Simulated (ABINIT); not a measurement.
# PbI2 (P-3m1): G0W0 with ABINIT, start to end

Aim: the G0W0 gap of PbI2 (P-3m1) on PBE, step by step.

Program: ABINIT 10.8.3. Level of theory: PBE and many-body steps on it, plane waves. Results are calculated unless marked as measured.

## Step 1: Set-up

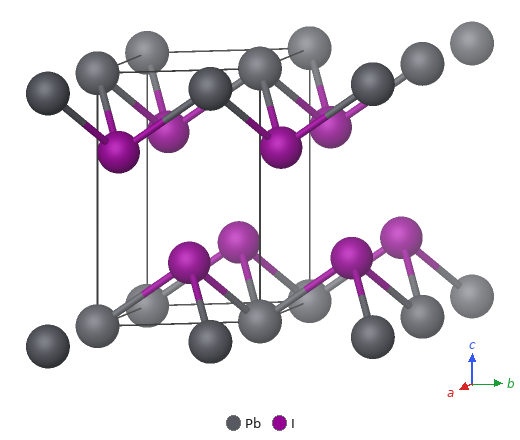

The starting structure, seen slightly off an axis (lead dark grey, iodine purple). 2×2×1 cells are drawn. Bonds to atoms that aren't drawn are left out. Some periodic images of atoms are drawn too.

The cell and positions come from the Crystallography Open Database and are kept as given unless a step says otherwise. Spin-orbit coupling is left out unless a step names it.

## Step 2: Ground state

This step: ABINIT 10.8.3; DFT, PBE, plane waves, norm-conserving pseudopotentials.

The ground-state density comes first.

Contents of run.abi:

```
acell 3*1.0 Angstrom
rprim 
  4.554999999978 0.000000000005 0.000000000000
  -2.277499999993 3.944745714217 0.000000000000
  0.000000000000 0.000000000000 6.977000000000
ntypat 2
znucl 82 53
natom 3
typat 1 2 2
xred 
  0.000000000000 0.000000000000 0.000000000000
  0.333333333333 0.666666666667 0.265000000000
  0.666666666667 0.333333333333 0.735000000000
pp_dirpath "pseudos"
pseudos "Pb.upf, I.upf"
ecut 34
ngkpt 3 3 4
nshiftk 1
shiftk 0 0 0
kptopt 1
chksymbreak 0
nband 41
occopt 1
tolvrs 1e-08
nstep 60
prtwf 0
optforces 0
optstress 0
indata_prefix "in"
outdata_prefix "out"
tmpdata_prefix "tmp"
```

Started as:

```
OMP_NUM_THREADS=1 mpirun -n 8 abinit run.abi > log
```

Numbers of over 12 decimals in the logs are rounded to 6 here.

Log:

```text
.Version 10.8.3 of ABINIT. v10.8.2 released Aug 2026.

 Symmetries : space group P-3 m 1 (#164); Bravais hP (primitive hexag.)
================================================================================
 Values of the parameters that define the memory need of the present run
     intxc =       0    ionmov =       0      iscf =       7    lmnmax =       8
     lnmax =       8     mgfft =      72  mpssoang =       4    mqgrid =    3461
     natom =       3  nloc_mem =       1    nspden =       1   nspinor =       1
    nsppol =       1      nsym =      12    n1xccc =    2501    ntypat =       2
    occopt =       1   xclevel =       2
-    mband =          41        mffmem =           1         mkmem =           2
       mpw =        8022          nfft =      165888          nkpt =          10
================================================================================
  Rough estimation (10% accuracy) of disk space for files :
================================================================================

--------------------------------------------------------------------------------
------------- Echo of variables that govern the present computation ------------
--------------------------------------------------------------------------------
 -outvars: echo values of preprocessed input variables --------
            acell      1.8897261259E+00  1.8897261259E+00  1.8897261259E+00 Bohr

      chksymbreak           0
             ecut      3.40000000E+01 Hartree
-          fftalg         312

              ixc     -101130
              kpt      0.00000000E+00  0.00000000E+00  0.00000000E+00
                       3.33333333E-01  0.00000000E+00  0.00000000E+00
                       3.33333333E-01  3.33333333E-01  0.00000000E+00
                       0.00000000E+00  0.00000000E+00  2.50000000E-01
                       3.33333333E-01  0.00000000E+00  2.50000000E-01
                      -3.33333333E-01  0.00000000E+00  2.50000000E-01
                       3.33333333E-01  3.33333333E-01  2.50000000E-01
                       0.00000000E+00  0.00000000E+00  5.00000000E-01
                       3.33333333E-01  0.00000000E+00  5.00000000E-01
                       3.33333333E-01  3.33333333E-01  5.00000000E-01
         kptrlatt        3    0    0      0    3    0      0    0    4
          kptrlen      2.58231075E+01
P           mkmem           2
            natom           3
            nband          41
            ngfft          48      48      72
             nkpt          10
            nstep          60
             nsym          12
           ntypat           2
              occ      2.000000  2.000000  2.000000  2.000000  2.000000  2.000000
                       2.000000  2.000000  2.000000  2.000000  2.000000  2.000000
                       2.000000  2.000000  2.000000  2.000000  2.000000  2.000000
                       2.000000  2.000000  2.000000  2.000000  2.000000  2.000000
                       2.000000  2.000000  2.000000  2.000000  2.000000  2.000000
                       2.000000  2.000000  2.000000  2.000000  2.000000  2.000000
                       0.000000  0.000000  0.000000  0.000000  0.000000
        optforces           0
        optstress           0
            prtwf           0
            rprim      4.5550000000E+00  5.0000000000E-12  0.0000000000E+00
                      -2.2775000000E+00  3.9447457142E+00  0.0000000000E+00
[...]
spgroup         164

           tolvrs      1.00000000E-08

             xred      0.0000000000E+00  0.0000000000E+00  0.0000000000E+00
[...]
znucl       82.00000   53.00000

================================================================================

 chkinp: Checking input parameters for consistency.

================================================================================
== DATASET  1 ==================================================================
-   mpi_nproc: 8, omp_nthreads: 1 (-1 if OMP is not activated)
-    --> not optimal distribution: autoparal keyword recommended in input file <--

--- !DatasetInfo
iteration_state: {dtset: 1, }
dimensions: {natom: 3, nkpt: 10, mband: 41, nsppol: 1, nspinor: 1, nspden: 1, mpw: 8022, }
cutoff_energies: {ecut:  34.0, pawecutdg:  -1.0, }
electrons: {nelect:   7.20000000E+01, charge:   0.00000000E+00, occopt:   1.00000000E+00, tsmear:   1.00000000E-02, }

 Real(R)+Recip(G) space primitive vectors, cartesian coordinates (Bohr,Bohr^-1):
 R(1)=  8.6077025  0.0000000  0.0000000  G(1)=  0.1161750  0.0670737  0.0000000
 R(2)= -4.3038513  7.4544890  0.0000000  G(2)=  0.0000000  0.1341474  0.0000000
 R(3)=  0.0000000  0.0000000 13.1846192  G(3)=  0.0000000  0.0000000  0.0758460
 Unit cell volume ucvol=  8.4600459E+02 bohr^3
 Angles (23,13,12)=  9.00000000E+01  9.00000000E+01  1.20000000E+02 degrees

 getcut: wavevector=  0.0000  0.0000  0.0000  ngfft=  48  48  72
         ecut(hartree)=     34.000   => boxcut(ratio)=   2.08046

--- Pseudopotential description ------------------------------------------------
- Pb Generated using ONCVPSP code by D. R. Hamann
- 82.00000  22.00000  220131                  znucl, zion, pspdat
12 -101130 3 -1 1692                          pspcod,pspxc,lmax,lloc,mmax
     nproj     2     2     2     1
  pspatm : epsatm=   27.21822286
         --- l  ekb(1:nproj) -->
[...]
3    9.337611
 pspatm: atomic psp has been read  and splines computed

- I Generated using ONCVPSP code by D. R. Hamann
- 53.00000  25.00000  220131                  znucl, zion, pspdat
12 -101130 3 -1 1188                          pspcod,pspxc,lmax,lloc,mmax
     nproj     2     2     2     2
  pspatm : epsatm=   25.72445091
         --- l  ekb(1:nproj) -->
[...]
pspatm: atomic psp has been read  and splines computed

   5.66403298E+03                                ecore*ucvol(ha*bohr**3)
--------------------------------------------------------------------------------

_setup2: Arith. and geom. avg. npw (full set) are    8005.694    8005.687

================================================================================

--- !BeginCycle
iteration_state: {dtset: 1, }
solver: {iscf: 7, nstep: 60, nline: 4, wfoptalg: 0, }
tolerances: {tolvrs: 1.00E-08, }

     iter   Etot(hartree)      deltaE(h)  residm     vres2
 ETOT  1  -833.17011746263    -8.332E+02 9.715E-01 4.782E+02
 ETOT  2  -834.89802061943    -1.728E+00 4.525E-03 2.300E+01
 ETOT  3  -834.90237222769    -4.352E-03 1.840E-03 3.465E+00
 ETOT  4  -834.90314390228    -7.717E-04 2.371E-04 5.054E-01
 ETOT  5  -834.90319980005    -5.590E-05 1.903E-04 4.996E-02
 ETOT  6  -834.90320131218    -1.512E-06 4.015E-05 8.864E-03
 ETOT  7  -834.90320160464    -2.925E-07 4.655E-05 1.536E-03
 ETOT  8  -834.90320167308    -6.844E-08 9.349E-06 1.570E-04
 ETOT  9  -834.90320168012    -7.038E-09 1.202E-05 1.379E-05
 ETOT 10  -834.90320168058    -4.657E-10 2.304E-06 1.395E-07
 ETOT 11  -834.90320168055     2.956E-11 3.107E-06 2.844E-09

 At SCF step   11       vres2   =  2.84E-09 < tolvrs=  1.00E-08 =>converged.

--- !ResultsGS
iteration_state: {dtset: 1, }
comment   : Summary of ground state results
lattice_vectors:
- [  8.6077025,   0.0000000,   0.0000000, ]
- [ -4.3038513,   7.4544890,   0.0000000, ]
- [  0.0000000,   0.0000000,  13.1846192, ]
lattice_lengths: [   8.60770,    8.60770,   13.18462, ]
lattice_angles: [ 90.000,  90.000, 120.000, ] # degrees, (23, 13, 12)
lattice_volume:   8.4600459E+02
convergence: {deltae:  2.956E-11, res2:  2.844E-09, residm:  3.107E-06, diffor:  0.000E+00, }
etotal    :  -8.34903202E+02
entropy   :   0.00000000E+00
fermie    :   1.45742009E-01
cartesian_stress_tensor: null
pressure_GPa: null
xred      :
- [  0.0000E+00,   0.0000E+00,   0.0000E+00, Pb]
- [  3.3333E-01,   6.6667E-01,   2.6500E-01,  I]
- [  6.6667E-01,   3.3333E-01,   7.3500E-01,  I]
cartesian_forces: null
force_length_stats: {min: null, max: null, mean: null, }

 Integrated electronic density in atomic spheres:
 ------------------------------------------------
 Atom  Sphere_radius  Integrated_density
[...]
2        2.00000         20.72757426
    3        2.00000         20.72757426
================================================================================

 ----iterations are completed or convergence reached----

 Mean square residual over all n,k,spin=   96.952E-10; max=  31.074E-07
 reduced coordinates (array xred) for    3 atoms
       0.000000000000      0.000000000000      0.000000000000
       0.333333333333      0.666666666667      0.265000000000
       0.666666666667      0.333333333333      0.735000000000
 rms dE/dt=  0.0000E+00; max dE/dt=  0.0000E+00; dE/dt below (all hartree)
    1       0.000000000000      0.000000000000      0.000000000000
    2       0.000000000000      0.000000000000      0.000000000000
    3       0.000000000000      0.000000000000      0.000000000000

 cartesian coordinates (angstrom) at end:
    1      0.000000     0.000000     0.000000
    2     -2.67e-12     2.629830     1.848905
    3      2.277500     1.314915     5.128095
 length scales=  1.889726125908  1.889726125908  1.889726125908 bohr
              =  1.000000000000  1.000000000000  1.000000000000 angstroms
 prteigrs : about to open file out_EIG
 Fermi (or HOMO) energy (hartree) =   0.14574   Average Vxc (hartree)=  -0.31566
 Eigenvalues (hartree) for nkpt=  10  k points:
 kpt#   1, nband= 41, wtk=  0.02778, kpt=  0.0000  0.0000  0.0000 (reduced coord)
  -6.29121   -6.29118   -4.96336   -4.33295   -4.33292   -4.33264   -4.33264   -4.33261
  -4.33261   -2.82076   -2.82052   -2.82052   -1.46207   -1.46197   -1.46197   -1.46084
  -1.46084   -1.46049   -1.46049   -1.45981   -1.45926   -1.45926   -0.44671   -0.44671
  -0.44633   -0.44594   -0.44594   -0.30387   -0.27665   -0.10757    0.10345    0.10829
   0.10829    0.11160    0.11160    0.11956    0.23685    0.26997    0.26997    0.38184
   0.42296
 prteigrs : prtvol=0 or 1, do not print more k-points.

--- !EnergyTerms
iteration_state     : {dtset: 1, }
comment             : Components of total free energy in Hartree
kinetic             :  2.68706956003784E+02
hartree             :  3.12403015620962E+02
xc                  : -1.13202460945238E+02
Ewald energy        : -3.64183929011416E+02
psp_core            :  6.69503811814990E+00
local_psp           : -9.46641846907072E+02
non_local_psp       :  1.32002544027970E+00
total_energy        : -8.34903201680551E+02
total_energy_eV     : -2.27188734989357E+04
band_energy         : -1.37958410183035E+02

== END DATASET(S) ==============================================================
================================================================================

 -outvars: echo values of variables after computation  --------
           etotal     -8.3490320168E+02
            nband          41
             nkpt          10
          spgroup         164
 [... the other variables as echoed above ...]

 Calculation completed.
```

The job ended after 29 s (8 MPI ranks of Arm Neoverse V2, shared host; peak memory 0.8 GiB; 3.8 min of CPU time).

This step gave:

| Property | Result |
| --- | --- |
| total energy | -22718.8735 eV |
| gap | 2.234 eV |
| k of the valence top | 0, 0, 0.5 |
| k of the conduction bottom | 0, 0, 0.5 |
| least direct gap | 2.234 eV |

The gap is direct, at (0.000, 0.000, 0.500).

(Part 1 of 3 ends here.)

[Paths, hosts, dates, memory and timing lines, banners, echoed tables and standing remarks are left out of the program output.]

[Logs are printed without paths, hosts, clocks, repeated set-up lines and the standing remarks that a program may print on its own settings, such as how far it seeks lower states.]

[Runs of the session that timed out or met a known fault of the program may be left out.]

[Hosts, paths, dates, database ids (printed as entryN), source tags and the programs' standing remarks are cut or masked in the printed files.]

[G0W0 gaps are taken among the corrected bands and points alone; a level outside them can change the order at an edge.]

[Where the unnamed code stands beside ABINIT at settings called matched, ABINIT's density can come from a denser mesh and the files from another edition; pairs whose starting gaps differed by over 0.03 eV were left out, so agreement reads better than it is.]
